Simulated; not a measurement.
# GeH2F (doublet): one geometry, many settings at a displaced geometry (v1)

Aim: run GeH2F (doublet) at one geometry under a spread of methods and options, and see what each costs and gives.

The runs use an electronic-structure code, Gaussian basis; the settings change from run to run.

30 further runs of the same task are left out: 16 for a known fault of the program, 5 that didn't finish, 9 set aside as unsound or not needed.

**1. What is computed**

The geometry is a PBE0/def2-TZVP stationary point (not a proven minimum) with its atoms shifted at random (size 0.040 Å). No spin-orbit coupling is included. The filled d shell of Ge may be among the frozen orbitals whatever the setting's name suggests; the logs give the count.

4 atoms, charge 0, spin multiplicity 2.

Atoms are counted from 1 here; the program's logs count them from 0.

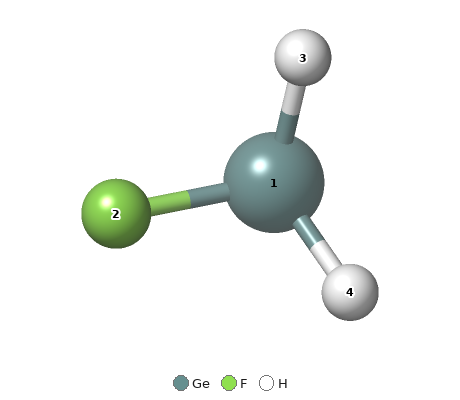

The geometry (germanium teal, fluorine green, hydrogen white); atoms are numbered from 1 in the order of the file.

As a file:

```xyz
4
charge 0, multiplicity 2
Ge   -0.03380    0.00302    0.34697
F     0.05657   -0.01312   -1.40708
H     0.73638   -1.24796    0.74349
H     0.63360    1.27752    0.77329
```

**2. CCSD(T) on UHF/cc-pVDZ**

Contents of in.yaml:

```yaml
crystal:
  periodic: [false, false, false]
  atoms:
    - {symbol: Ge, position_ang: [-0.033804, 0.003022, 0.346965]}
    - {symbol: F, position_ang: [0.056567, -0.013122, -1.407083]}
    - {symbol: H, position_ang: [0.736381, -1.247958, 0.743486]}
    - {symbol: H, position_ang: [0.633604, 1.277523, 0.773288]}
basis:
  gaussian: {orbitals: cc-pVDZ}
magnetization: {spin_polarized: true, initial_magnetization: 1}
correlation: {method: ccsd_t, electrons: outside_noble_gas}
scf: {lower_state_search: off}
```

Launch:

```sh
$ dft run in.yaml --threads 1 --pin off --events-out ev --progress --plain --max-ram 2393MiB
```

Standard output:

```text
Functional definition: HF
  name "HF"
  cite "Fock, Z. Phys. 61, 126 (1930) doi:10.1007/BF01340294"
  parent pbe
  exchange = exact_x
  correlation = 0
these checks for a lower state are left out or cut short: stability, starts, cluster_reference, orbital_swaps, neighbouring_geometries, increment
543 factors; integrals over basis functions are off by at most 9.4e-4 eV
mean field evaluation 1: about -59208.3599 eV, gradient 1.9e1 eV
mean field evaluation 2: about -59208.3642 eV, gradient 1.9e1 eV
mean field evaluation 4: about -59210.0261 eV, gradient 1.6e0 eV
mean field evaluation 8: about -59210.0703 eV, gradient 2.1e-3 eV
mean field -59210.07025429 eV, -2175.9299478179 hartree, gradient 3.0e-6 eV, S^2 0.753255; 0 other end points of the search recorded, 0 dependent functions left out
15 core orbitals not correlated: weight in the atoms' cores, before any rotation towards them, 0.958 or more for the frozen orbitals, at most 0.041 for the correlated occupied ones
reference -59210.07025429 eV, -2175.9299478179 hartree; 7, 6 occupied and 29, 30 virtual orbitals, 543 factors
second order -7.37667059 eV of doubles, -0.00000000 eV of singles
cycle   1  -7.59520503 eV  change   -2.2e-1 eV  update   7.6e-2
cycle   2  -7.81419606 eV  change   -2.2e-1 eV  update   2.4e-2
cycle   3  -7.88853838 eV  change   -7.4e-2 eV  update   1.5e-2
cycle   4  -7.88611764 eV  change    2.4e-3 eV  update   4.3e-3
cycle   5  -7.88482681 eV  change    1.3e-3 eV  update   2.2e-3
cycle   6  -7.88540563 eV  change   -5.8e-4 eV  update   8.3e-4
cycle   7  -7.88538609 eV  change    2.0e-5 eV  update   3.3e-4
cycle   8  -7.88538905 eV  change   -3.0e-6 eV  update   9.9e-5
cycle   9  -7.88543166 eV  change   -4.3e-5 eV  update   3.7e-5
cycle  10  -7.88542723 eV  change    4.4e-6 eV  update   1.1e-5
perturbative correction -0.13520902 eV, -0.0049688397 hartree
Total energy: -59218.09089054 eV, -2176.2247007635 hartree
Checks for a lower state left out: stability, starts, cluster_reference, orbital_swaps, neighbouring_geometries, increment
```

Wall time 0.99 s (1 thread of Arm Neoverse V2, shared host).

From the report: ⟨S²⟩ of the determinant 0.753 (pure doublet: 0.75); correlation -8.0206 eV; T1 0.016; largest double amplitude 0.04.

**3. CCSD(T)/cc-pVDZ**

in.yaml: that of step 2 with these lines changed.

```diff
@@ -10,3 +10,3 @@
 magnetization: {spin_polarized: true, initial_magnetization: 1}
+hamiltonian: {xc: {name: PBE}}
 correlation: {method: ccsd_t, electrons: outside_noble_gas}
-scf: {lower_state_search: off}
```

Same command.

Standard output:

```text
Functional definition: PBE
  name "PBE"
  cite "Perdew, Burke & Ernzerhof, Phys. Rev. Lett. 77, 3865 (1996) doi:10.1103/PhysRevLett.77.3865"
  parent pbe
  parameter kappa = 0.804
  parameter beta = 0.06672455060314922
  exchange = pbe_x(kappa = kappa, mu = beta*pi^2/3)
  correlation = pbe_c(beta = beta)
543 factors; integrals over basis functions are off by at most 9.4e-4 eV
mean field evaluation 1: about -59253.0150 eV, gradient 2.3e1 eV
mean field evaluation 2: about -59253.0120 eV, gradient 2.3e1 eV
mean field evaluation 4: about -59254.7085 eV, gradient 5.2e0 eV
mean field evaluation 8: about -59254.8934 eV, gradient 7.2e-2 eV
mean field evaluation 16: about -59254.8935 eV, gradient 1.7e-5 eV
mean field -59254.89346187 eV, -2177.5771703145 hartree, gradient 4.3e-6 eV, S^2 0.750965; 0 other end points of the search recorded, 0 dependent functions left out
15 core orbitals not correlated: weight in the atoms' cores, before any rotation towards them, 0.942 or more for the frozen orbitals, at most 0.057 for the correlated occupied ones
reference -59209.06283185 eV, -2175.8929257263 hartree; 7, 6 occupied and 29, 30 virtual orbitals, 543 factors
second order -7.95274600 eV of doubles, -0.55749094 eV of singles
cycle   1  -8.15550530 eV  change    3.3e-1 eV  update   1.1e-1
cycle   2  -8.45724011 eV  change   -3.0e-1 eV  update   5.4e-2
cycle   3  -8.55013964 eV  change   -9.3e-2 eV  update   9.6e-3
cycle   4  -8.55459170 eV  change   -4.5e-3 eV  update   4.0e-3
cycle   5  -8.55524862 eV  change   -6.6e-4 eV  update   2.0e-3
cycle   6  -8.55609439 eV  change   -8.5e-4 eV  update   8.4e-4
cycle   7  -8.55602122 eV  change    7.3e-5 eV  update   2.5e-4
cycle   8  -8.55605464 eV  change   -3.3e-5 eV  update   8.3e-5
cycle   9  -8.55608821 eV  change   -3.4e-5 eV  update   3.4e-5
cycle  10  -8.55607664 eV  change    1.2e-5 eV  update   1.2e-5
perturbative correction -0.18917463 eV, -0.0069520394 hartree
Total energy: -59217.80808313 eV, -2176.2143077829 hartree
```

It took 2 s on 1 thread of Arm Neoverse V2, shared host.

From the report: ⟨S²⟩ of the determinant 0.751 (pure doublet: 0.75); correlation -8.7453 eV; T1 0.026; largest double amplitude 0.04. The orbitals are Kohn-Sham ones, so correlation energy and T1 don't compare with those on Hartree-Fock orbitals.

**4. HF/6-31G**

in.yaml: that of step 3 with these lines changed.

```diff
@@ -8,5 +8,5 @@
 basis:
-  gaussian: {orbitals: cc-pVDZ}
+  gaussian: {orbitals: 6-31G}
 magnetization: {spin_polarized: true, initial_magnetization: 1}
-hamiltonian: {xc: {name: PBE}}
-correlation: {method: ccsd_t, electrons: outside_noble_gas}
+hamiltonian: {xc: hf}
+output: {forces: true, orbitals: {seedname: orbitals}}
```

Same command.

Standard output:

```text
Functional definition: HF
  name "HF"
  cite "Fock, Z. Phys. 61, 126 (1930) doi:10.1007/BF01340294"
  parent pbe
  exchange = exact_x
  correlation = 0
394 factors; integrals over basis functions are off by at most 4.6e-4 eV
mean field evaluation 1: about -59199.0589 eV, gradient 1.9e1 eV
mean field evaluation 2: about -59199.1115 eV, gradient 1.9e1 eV
mean field evaluation 4: about -59200.7143 eV, gradient 1.4e0 eV
mean field evaluation 8: about -59200.7536 eV, gradient 1.3e-1 eV
mean field -59200.75393019 eV, -2175.5875792224 hartree, gradient 2.9e-5 eV, S^2 0.751526; 0 other end points of the search recorded, 0 dependent functions left out
the calculation of the forces begins
reference -59200.75393019 eV, -2175.5875792224 hartree; 22, 21 occupied and 20, 21 virtual orbitals, 394 factors
Total energy: -59200.75393019 eV, -2175.5875792224 hartree
Atom 0 at    -0.033804     0.003022     0.346965 Å, force    -0.260851    -0.441541    -0.342213 eV/Å
Atom 1 at     0.056567    -0.013122    -1.407083 Å, force    -0.139174     0.070850    -0.265004 eV/Å
Atom 2 at     0.736381    -1.247958     0.743486 Å, force     0.113672    -0.280248     0.291456 eV/Å
Atom 3 at     0.633604     1.277523     0.773288 Å, force     0.286353     0.650938     0.315761 eV/Å
Dipole moment:    -0.090057     0.019339     0.681620 e Å
```

It took 0.51 s on 1 thread of Arm Neoverse V2, shared host.

From the report: ⟨S²⟩ of the determinant 0.752 (pure doublet: 0.75).

**5. CISD/cc-pVDZ**

in.yaml: that of step 4 with these lines changed.

```diff
@@ -8,5 +8,5 @@
 basis:
-  gaussian: {orbitals: 6-31G}
-magnetization: {spin_polarized: true, initial_magnetization: 1}
-hamiltonian: {xc: hf}
-output: {forces: true, orbitals: {seedname: orbitals}}
+  gaussian: {orbitals: cc-pVDZ}
+magnetization: {spin_polarized: false, initial_magnetization: 1}
+correlation: {active_space: {ras: {orbitals: [6, 1, 29], electrons: 13, max_holes: 2, max_particles: 2}, fixed_orbitals: true}}
+accuracy: high
```

The command is unchanged.

Standard output:

```text
Functional definition: HF
  name "HF"
  cite "Fock, Z. Phys. 61, 126 (1930) doi:10.1007/BF01340294"
  parent pbe
  exchange = exact_x
  correlation = 0
1052 factors; integrals over basis functions are off by at most 4.4e-9 eV
mean field evaluation 1: about -59208.3053 eV, gradient 2.7e1 eV
mean field evaluation 2: about -59208.3278 eV, gradient 2.7e1 eV
mean field evaluation 4: about -59210.0029 eV, gradient 1.7e0 eV
mean field evaluation 8: about -59210.0315 eV, gradient 9.1e-2 eV
mean field -59210.03152916 eV, -2175.9285246957 hartree, gradient 4.3e-8 eV, S^2 0.750000; 0 other end points of the search recorded, 0 dependent functions left out
reference -59210.03152916 eV, -2175.9285246957 hartree; 22, 21 occupied and 29, 30 virtual orbitals, 1052 factors
state -59217.35696426 eV, -2176.1977294705 hartree
Total energy: -59217.35696426 eV, -2176.1977294705 hartree
```

Run time: 3.2 s. Hardware: 1 thread of Arm Neoverse V2, shared host.

From the report: 79,206 determinants.

**6. CCSD(T) on UHF/cc-pVDZ**

Contents of in.yaml:

```yaml
crystal:
  periodic: [false, false, false]
  atoms:
    - {symbol: Ge, position_ang: [-0.033804, 0.003022, 0.346965]}
    - {symbol: F, position_ang: [0.056567, -0.013122, -1.407083]}
    - {symbol: H, position_ang: [0.736381, -1.247958, 0.743486]}
    - {symbol: H, position_ang: [0.633604, 1.277523, 0.773288]}
basis:
  gaussian: {orbitals: cc-pVDZ}
magnetization: {spin_polarized: true, initial_magnetization: 1}
correlation: {method: ccsd_t, electrons: valence}
scf: {lower_state_search: off}
```

Same command.

Standard output:

```text
Functional definition: HF
  name "HF"
  cite "Fock, Z. Phys. 61, 126 (1930) doi:10.1007/BF01340294"
  parent pbe
  exchange = exact_x
  correlation = 0
these checks for a lower state are left out or cut short: stability, starts, cluster_reference, orbital_swaps, neighbouring_geometries, increment
543 factors; integrals over basis functions are off by at most 9.4e-4 eV
mean field evaluation 1: about -59208.3599 eV, gradient 1.9e1 eV
mean field evaluation 2: about -59208.3642 eV, gradient 1.9e1 eV
mean field evaluation 4: about -59210.0261 eV, gradient 1.6e0 eV
mean field evaluation 8: about -59210.0703 eV, gradient 2.1e-3 eV
mean field -59210.07025429 eV, -2175.9299478179 hartree, gradient 3.0e-6 eV, S^2 0.753255; 0 other end points of the search recorded, 0 dependent functions left out
10 core orbitals not correlated: weight in the atoms' cores, before any rotation towards them, 1.000 or more for the frozen orbitals, at most 0.000 for the correlated occupied ones
reference -59210.07025429 eV, -2175.9299478179 hartree; 12, 11 occupied and 29, 30 virtual orbitals, 543 factors
second order -7.85530910 eV of doubles, -0.00000000 eV of singles
cycle   1  -8.05680526 eV  change   -2.0e-1 eV  update   7.9e-2
cycle   2  -8.29311864 eV  change   -2.4e-1 eV  update   2.5e-2
cycle   3  -8.37013976 eV  change   -7.7e-2 eV  update   1.6e-2
cycle   4  -8.36769050 eV  change    2.4e-3 eV  update   4.5e-3
cycle   5  -8.36629506 eV  change    1.4e-3 eV  update   2.3e-3
cycle   6  -8.36685986 eV  change   -5.6e-4 eV  update   8.6e-4
cycle   7  -8.36685958 eV  change    2.7e-7 eV  update   3.6e-4
cycle   8  -8.36686782 eV  change   -8.2e-6 eV  update   1.1e-4
cycle   9  -8.36691232 eV  change   -4.4e-5 eV  update   4.0e-5
cycle  10  -8.36690727 eV  change    5.0e-6 eV  update   1.2e-5
perturbative correction -0.16302127 eV, -0.0059909213 hartree
Total energy: -59218.60018283 eV, -2176.2434169103 hartree
Checks for a lower state left out: stability, starts, cluster_reference, orbital_swaps, neighbouring_geometries, increment
```

It took 2.1 s on 1 thread of Arm Neoverse V2, shared host.

From the report: ⟨S²⟩ of the determinant 0.753 (pure doublet: 0.75); correlation -8.5299 eV; T1 0.013; largest double amplitude 0.04.

(Continued in part 2 of 2.)
